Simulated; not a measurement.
# Absorption coefficient of MgO

Periclase (MgO), space group Fm3̄m (No. 225); a = 4.217 Å. The run used PBE, for independent particles, on a mesh of 10 × 10 × 10 k-points, with Gaussian lines of 0.17 eV full width. The curve follows from the dielectric function.

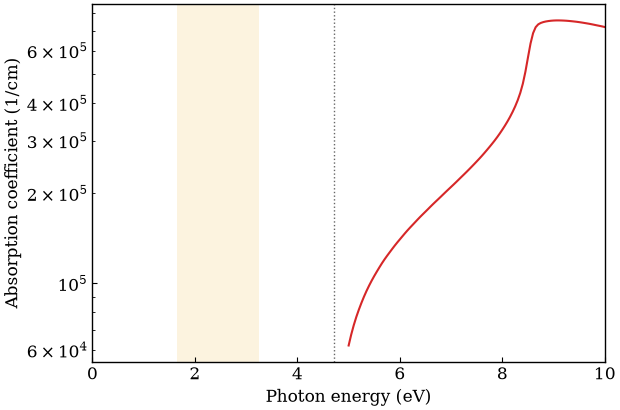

The dotted line marks the smallest vertical gap on the mesh, 4.71 eV. The absorption curve is drawn from 5.0 eV on, since nearer the gap the width of the lines shapes it. At 6.0 eV the coefficient is 140000 per cm, so the intensity falls to 1/e within 71.2 nm. Visible light is shaded. All of it lies below the calculated gap, so a perfect crystal would be colourless at this level.

Weak waves in the curves can still stem from the k-mesh. The attraction between electron and hole is left out; with a gap this wide it binds excitons that shape the first part of a measured spectrum. Local fields are left out too. The gap of PBE is as a rule too small: direct transitions that show just above it here may need more energy in the real crystal.

Cost of the run (SCF and optical response, PBE, MgO, 2 atoms, k-mesh 10×10×10, cutoff 420 eV, dense mesh 10×10×10): 2.2 s of wall time on 4 threads of Intel Xeon Platinum 8488C (Sapphire Rapids), shared host.
